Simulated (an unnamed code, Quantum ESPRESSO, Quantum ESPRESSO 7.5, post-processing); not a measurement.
## Ti(0001), 4 layers: capacitance across a vacuum gap

Wanted: the capacitance of Ti(0001), 4 layers by the effective screening medium.

Main program and level: Quantum ESPRESSO 7.5; plane-wave DFT, PBE, GBRV ultrasoft pseudopotentials (geometry by the unnamed code with PAW datasets; geometry under PBE).

**What experiment says.**

For Ti (polycrystalline sample, no single face), “Anisotropic work function of elemental crystals” (2019, arxiv:1902.07811) quotes earlier work: work function, loosely compared (polycrystalline sample, no single face) 4.33 eV.

Report form: the programs' logs are mostly left out.

**1. Set-up**

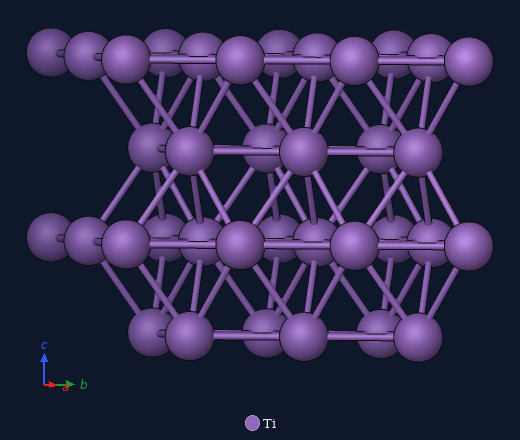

The cell as given, from the side, with the c axis up (titanium purple). 2×3×1 cells are drawn. Some periodic images of atoms are drawn too.

The cell holds 4 atoms: 4 Ti. Cell: a = 2.950 Å, b = 2.950 Å, c = 22.027 Å, α = 90.0°, β = 90.0°, γ = 60.0°. It derives from Ti. Vacuum lies along c.

**2. Geometry from the unnamed code**

A relaxation in the unnamed code fixes the structure of this slab for the runs on it.

Contents of input.yaml:

```yaml
crystal:
  lattice:
    - [2.95, 0.0, 0.0]
    - [1.475, 2.5547749412, 0.0]
    - [0.0, 0.0, 22.0269]
  atoms:
    - { symbol: Ti, position: [0.6666666667, 0.6666666667, 0.3404927611] }
    - { symbol: Ti, position: [0.0, 0.0, 0.4468309204] }
    - { symbol: Ti, position: [0.6666666667, 0.6666666667, 0.5531690796] }
    - { symbol: Ti, position: [0.0, 0.0, 0.6595072389] }
kpoints:
  mp_grid: { grid: [12, 12, 1] }
hamiltonian:
  xc: pbe
scf:
  occupations: { method: fermi_dirac, width: 0.1 }
  convergence: { dr2_threshold: 1.0e-08 }
efield:
  axis: 3
  dipole_correction: true
  ramp_position: 0.97
  ramp_width: 0.04
relax:
  f_tol: 0.01
  constraints: [{ sites: [0, 1] }]
output:
  write_potential: true
  write_density: true
  volumetric_format: npy
```

On the command line:

```bash
dft run input.yaml --threads 4 --pin off --max-ram 8192MiB --backend cpu --events-out ev --progress --plain --runs-dir out
```

Run time: 13 s. Hardware: 4 threads of Arm Neoverse V2, shared host; peak memory 0.46 GiB.

The steps of the relaxation:

```tsv
step	energy less that of the first step (eV)	largest force component (eV/Å)
1	0.0000	0.6136
2	-0.0393	0.4318
3	-0.0561	0.0119
4	-0.0561	0.0106
5	-0.0561	0.0006
```

Forces are held to the 6 operations that the run works with; a distortion that breaks them can't arise in this run.

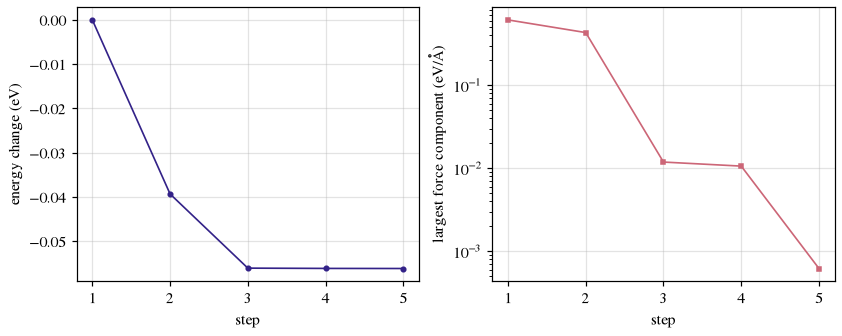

Energy and largest force along the relaxation.

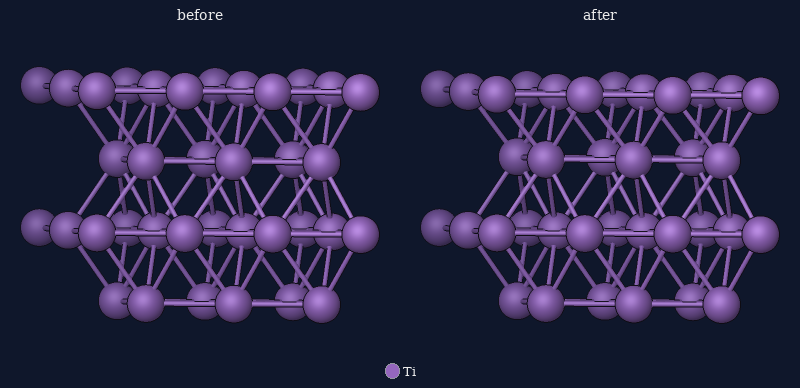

The structure before and after the relaxation, drawn at the same scale.

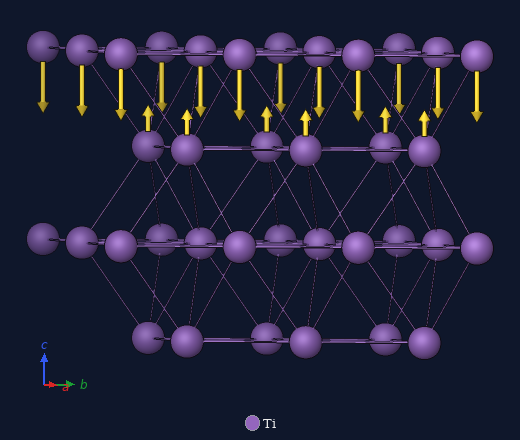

Displacements in the relaxation, exaggerated; the longest in the cell stands for 0.12 Å. 2×3×1 cells are drawn. Some periodic images of atoms are drawn too.

The atoms that moved most (Å):

```tsv
atom	dx	dy	dz	length
Ti4	0.000	0.000	-0.115	0.115
Ti3	0.000	0.000	0.061	0.061
```

The relaxed structure:

```xyz
4
Lattice="2.9500 0.0000 0.0000 1.4750 2.5548 0.0000 0.0000 0.0000 22.0269" Properties=species:S:1:pos:R:3
Ti    2.9500    1.7032    7.5000
Ti    0.0000    0.0000    9.8423
Ti    2.9500    1.7032   12.2452
Ti    0.0000    0.0000   14.4118
```

The relaxation lowers the energy by 14 meV an atom. Held were the atoms numbered 1 and 2; the forces quoted are those on the free ones.

This step gave:

* free energy: -9996.8765 eV
* energy at zero smearing: -9996.7501 eV
* smearing term TS: 0.2528 eV
* Fermi energy: 3.200 eV
* symmetry operations: 6
* work function of the upper face: 4.373 eV
* work function of the lower face: 4.424 eV
* dipole along the normal: 0.002121 e·Å

**3. SCF with pw.x: charge -0.0226 e**

ESM with bc3 puts vacuum below and a metal electrode at the cell's upper end, z = c/2, which holds the counter charge and sets the zero of potential. tot_charge counts missing electrons, so a negative value adds electrons. The energies and forces that the log prints for charged cells are not used here.

Level of this step: plane-wave DFT, PBE, GBRV ultrasoft pseudopotentials (Quantum ESPRESSO 7.5).

Contents of q0.in:

```
&control
  prefix = 'q0'
  outdir = './out'
  pseudo_dir = './pseudo'
  calculation = 'scf'
  tprnfor = .true.
/
&system
  ibrav = 0
  nat = 4
  ntyp = 1
  ecutwfc = 40
  ecutrho = 200
  occupations = 'smearing'
  smearing = 'mv'
  degauss = 0.02
  assume_isolated = 'esm'
  esm_bc = 'bc3'
  tot_charge = -0.0226
/
&electrons
  conv_thr = 1e-08
  mixing_beta = 0.4
  electron_maxstep = 120
  mixing_mode = 'local-TF'
/
ATOMIC_SPECIES
  Ti  47.8670  ti_pbe_v1.4.uspp.F.UPF
CELL_PARAMETERS angstrom
  2.95000000002073 0.00000000000000 0.00000000000000
  1.47500000001037 2.55477494118205 0.00000000000000
  0.00000000000000 0.00000000000000 22.02690000000000
ATOMIC_POSITIONS crystal
  Ti  0.666666666667 0.666666666667 -0.134194748211
  Ti  0.000000000000 0.000000000000 -0.027856588911
  Ti  0.666666666667 0.666666666667 0.081230747721
  Ti  -0.000000000000 0.000000000000 0.179593783028
K_POINTS automatic
  12 12 1 0 0 0
```

On the command line:

```bash
OMP_NUM_THREADS=1 mpirun -n 4 pw.x -nk 4 -in q0.in > q0.out
```

Read from the output:

* Fermi energy: -1.895 eV
* vacuum line at the lower end of the cell, over the Fermi level: 4.448 eV
* slope of the potential above: -0.5442 eV/Å
* vacuum line at the upper end of the cell, over the Fermi level: 1.894 eV

The potential energy, planar mean oscillates, so the rows of the table below give means over windows of 2.41 Å about each position, cut where the curve ends. Its maxima inside the range that stand out by 2 % of the span (Å: eV): -1.8: -0.235, 0.6: -0.0707, 2.9: -1.35, 6.5: 4.01. Its minima: -3.0: -19.6, -0.6: -19.3, 1.8: -19.2, 4.0: -19.4.

Electrostatic potential energy of an electron; zero at the Fermi level. Table of potential energy, planar mean by z; means over each step:

```tsv
z (Å)	potential energy, planar mean (eV)
-9.80	4.45
-7.39	4.44
-4.98	2.94
-2.57	-8.65
-0.16	-8.41
2.25	-9.20
4.66	-6.85
7.07	3.79
9.48	2.73
```

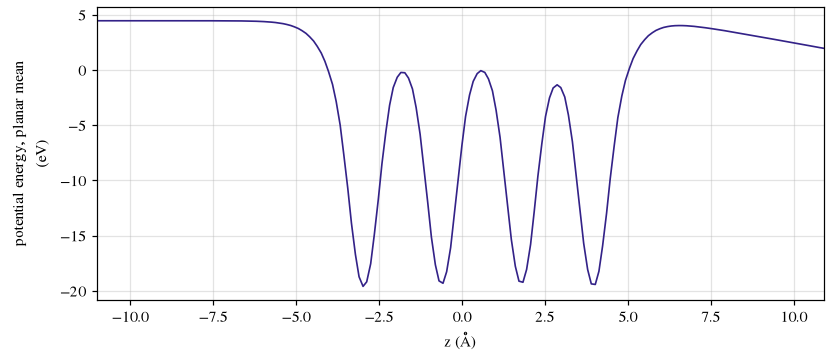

Potential energy, planar mean, plotted against z.

The run needed 47 iterations to bring the estimated error under 1e-08 Ry.

Inside the slab this potential holds the local part of the pseudopotentials, which can be repulsive at the nuclei; only its value in the vacuum has a meaning of its own.

Gauss's law asks for a slope of 180.95 q/A = -0.543 eV/Å in the gap; the run gives -0.544.

**4. SCF with pw.x: charge -0.0113 e**

The charge is stepped; where the run before has converged, its density is the start.

q1.in is the input of step 3 with these lines changed:

```diff
@@ -1,3 +1,3 @@
 &control
-  prefix = 'q0'
+  prefix = 'q1'
   outdir = './out'
@@ -18,3 +18,3 @@
   esm_bc = 'bc3'
-  tot_charge = -0.0226
+  tot_charge = -0.0113
 /
@@ -25,2 +25,3 @@
   mixing_mode = 'local-TF'
+  startingpot = 'file'
 /
```

On the command line:

```bash
cp -r out/q0.save out/q1.save
OMP_NUM_THREADS=1 mpirun -n 4 pw.x -nk 4 -in q1.in > q1.out
```

Numbers from this step:

```
Fermi energy                                                   : -3.131 eV
slope of the potential above                                   : -0.2721 eV/Å
vacuum line at the upper end of the cell, over the Fermi level : 3.131 eV
```

The electrode's potential over the Fermi level goes from 1.894 to 3.131 eV, the far face's from 4.448 to 4.448 eV.

**5. Ground state**

q2.in is the input of step 4 with these lines changed:

```diff
@@ -1,3 +1,3 @@
 &control
-  prefix = 'q1'
+  prefix = 'q2'
   outdir = './out'
@@ -18,3 +18,3 @@
   esm_bc = 'bc3'
-  tot_charge = -0.0113
+  tot_charge = 0.0
 /
```

On the command line:

```bash
cp -r out/q1.save out/q2.save
OMP_NUM_THREADS=1 mpirun -n 4 pw.x -nk 4 -in q2.in > q2.out
```

This step gave:

- Fermi energy: -4.406 eV
- vacuum line at the lower end of the cell, over the Fermi level: 4.443 eV
- slope of the potential above: 1.74e-4 eV/Å
- vacuum line at the upper end of the cell, over the Fermi level: 4.406 eV

The run needed 43 iterations to bring the estimated error under 1e-08 Ry.

The electrode's potential over the Fermi level goes from 3.131 to 4.406 eV, the far face's from 4.448 to 4.443 eV.

**6. Ground state: charge 0.0113 e**

q3.in is the input of step 5 with these lines changed:

```diff
@@ -1,3 +1,3 @@
 &control
-  prefix = 'q2'
+  prefix = 'q3'
   outdir = './out'
@@ -18,3 +18,3 @@
   esm_bc = 'bc3'
-  tot_charge = 0.0
+  tot_charge = 0.0113
 /
```

On the command line:

```bash
cp -r out/q2.save out/q3.save
OMP_NUM_THREADS=1 mpirun -n 4 pw.x -nk 4 -in q3.in > q3.out
```

This step gave:

| Quantity | Value |
| --- | --- |
| Fermi energy | -5.711 eV |
| vacuum line at the lower end of the cell, over the Fermi level | 4.447 eV |
| slope of the potential above | 0.2726 eV/Å |
| vacuum line at the upper end of the cell, over the Fermi level | 5.712 eV |

The electrode's potential over the Fermi level goes from 4.406 to 5.712 eV, the far face's from 4.443 to 4.447 eV.

**7. Ground state: charge 0.0226 e**

q4.in is the input of step 6 with these lines changed:

```diff
@@ -1,3 +1,3 @@
 &control
-  prefix = 'q3'
+  prefix = 'q4'
   outdir = './out'
@@ -18,3 +18,3 @@
   esm_bc = 'bc3'
-  tot_charge = 0.0113
+  tot_charge = 0.0226
 /
```

On the command line:

```bash
cp -r out/q3.save out/q4.save
OMP_NUM_THREADS=1 mpirun -n 4 pw.x -nk 4 -in q4.in > q4.out
```

Numbers from this step:

- Fermi energy: -7.041 eV
- vacuum line at the lower end of the cell, over the Fermi level: 4.446 eV
- slope of the potential above: 0.5450 eV/Å
- vacuum line at the upper end of the cell, over the Fermi level: 7.042 eV

The electrode's potential over the Fermi level goes from 5.712 to 7.042 eV, the far face's from 4.447 to 4.446 eV.

**8. SCF with pw.x: charge 0.0452 e**

q5.in is the input of step 7 with these lines changed:

```diff
@@ -1,3 +1,3 @@
 &control
-  prefix = 'q4'
+  prefix = 'q5'
   outdir = './out'
@@ -18,3 +18,3 @@
   esm_bc = 'bc3'
-  tot_charge = 0.0226
+  tot_charge = 0.0452
 /
```

On the command line:

```bash
cp -r out/q4.save out/q5.save
OMP_NUM_THREADS=1 mpirun -n 4 pw.x -nk 4 -in q5.in > q5.out
```

Read from the output:

* Fermi energy: -9.762 eV
* slope of the potential above: 1.090 eV/Å
* vacuum line at the upper end of the cell, over the Fermi level: 9.764 eV

The electrode's potential over the Fermi level goes from 7.042 to 9.764 eV, the far face's from 4.446 to 4.446 eV.

Gauss's law asks for a slope of 180.95 q/A = 1.085 eV/Å in the gap; the run gives 1.090.

Each curve counts from the Fermi level of its own run.

The potential energy (potential at -0.0226 e) oscillates, so the rows of the table below give means over windows of 2.41 Å about each position, cut where the curve ends. Its maxima inside the range that stand out by 2 % of the span (Å: eV): -1.8: -0.235, 0.6: -0.0707, 2.9: -1.35, 6.5: 4.01. Its minima: -3.0: -19.6, -0.6: -19.3, 1.8: -19.2, 4.0: -19.4.

The runs together. The potential energy by z; means over each step:

```tsv
z (Å)	potential at -0.0226 e (eV)	potential at -0.0113 e (eV)	potential at 0 e (eV)	potential at 0.0113 e (eV)	potential at 0.0226 e (eV)	potential at 0.0452 e (eV)
-9.80	4.45	4.45	4.44	4.45	4.45	4.45
-7.39	4.44	4.44	4.43	4.44	4.44	4.44
-4.98	2.94	2.94	2.93	2.94	2.94	2.94
-2.57	-8.65	-8.65	-8.65	-8.65	-8.65	-8.64
-0.16	-8.41	-8.41	-8.41	-8.41	-8.41	-8.40
2.25	-9.20	-9.20	-9.20	-9.20	-9.20	-9.20
4.66	-6.85	-6.86	-6.88	-6.89	-6.90	-6.92
7.07	3.79	4.01	4.25	4.51	4.79	5.39
9.48	2.73	3.55	4.41	5.29	6.21	8.09
```

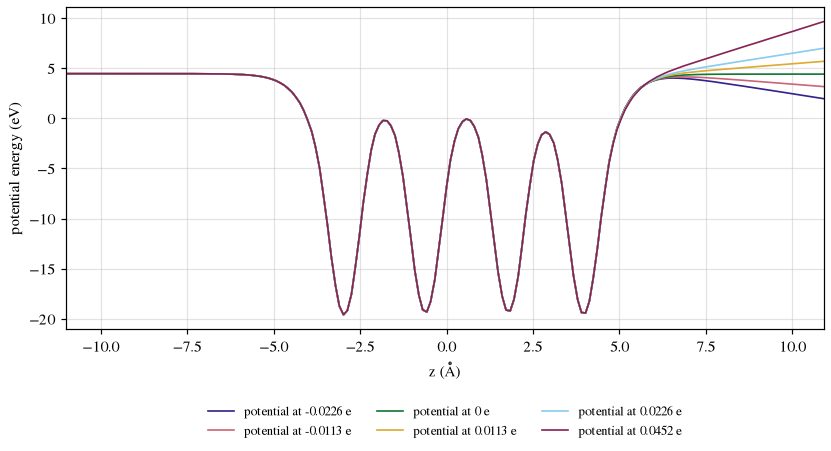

Potential energy against z.

**9. Potential against charge, and the capacitance**

Numbers from this step:

* mean capacitance (straight-line fit): 1.829 μF/cm²
* effective gap ε₀/C: 4.841 Å

The electrode's potential less the Fermi level by charge of the slab:

```tsv
charge of the slab (1e13 e/cm²)	electrode's potential less the Fermi level (eV)
-3.00	1.89
-1.50	3.13
0.00	4.41
1.50	5.71
3.00	7.04
6.00	9.76
```

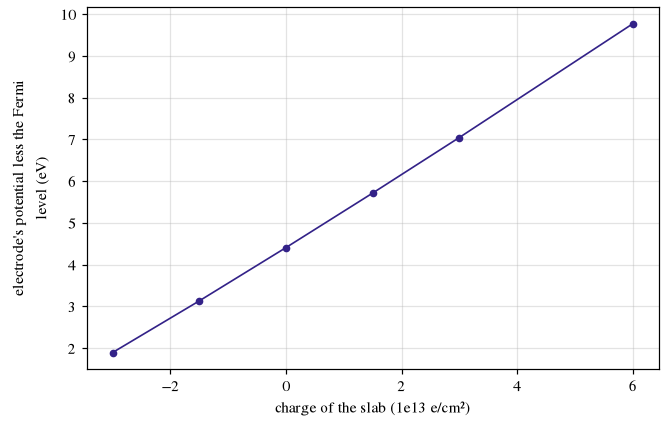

Electrode's potential less the Fermi level against charge of the slab.

Differential capacitance against charge of the slab:

```tsv
charge of the slab (1e13 e/cm²)	differential capacitance (μF/cm²)
-2.25	1.94
-0.75	1.88
0.75	1.84
2.25	1.81
4.50	1.76
```

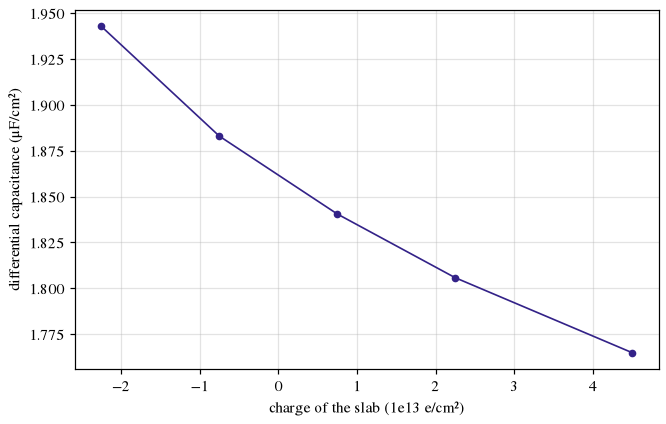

Differential capacitance, plotted against charge of the slab.

**10. Self-consistent run: constant Fermi level -5.0 eV**

GC-SCF turns the question round: the Fermi level is set (gcscf_mu, against the electrode) and the charge is found.

mu0.in is the input of step 8 with these lines changed:

```diff
@@ -1,3 +1,3 @@
 &control
-  prefix = 'q5'
+  prefix = 'mu0'
   outdir = './out'
@@ -18,10 +18,14 @@
   esm_bc = 'bc3'
-  tot_charge = 0.0452
+  lgcscf = .true.
+  gcscf_mu = -5.0
+  gcscf_conv_thr = 0.001
 /
 &electrons
-  conv_thr = 1e-08
-  mixing_beta = 0.4
-  electron_maxstep = 120
-  mixing_mode = 'local-TF'
-  startingpot = 'file'
+  conv_thr = 1e-09
+  mixing_beta = 0.2
+  electron_maxstep = 160
+  mixing_mode = 'TF'
+  diagonalization = 'rmm-davidson'
+  diago_rmm_conv = .false.
+  diago_full_acc = .true.
 /
```

On the command line:

```bash
OMP_NUM_THREADS=1 mpirun -n 4 pw.x -nk 4 -in mu0.in > mu0.out
```

The program stopped the run after its cycles had begun.

The message: “c_bands (1): too many bands are not converged”. The eigensolver gave up; a looser start, smaller mixing or the cg solver usually get past it.

[end of part 1 of 2]

[Logs are printed without paths, hosts, clocks, repeated set-up lines and the standing remarks that a program may print on its own settings, such as how far it seeks lower states.]

[Hosts, paths, dates, database ids (printed as entryN), source tags and the programs' standing remarks are cut or masked in the printed files.]

[Maps of the electrostatic potential energy from the unnamed code leave out the sawtooth potential of an applied field or a dipole correction, so their vacuum need not be flat; planar profiles and work functions include it.]
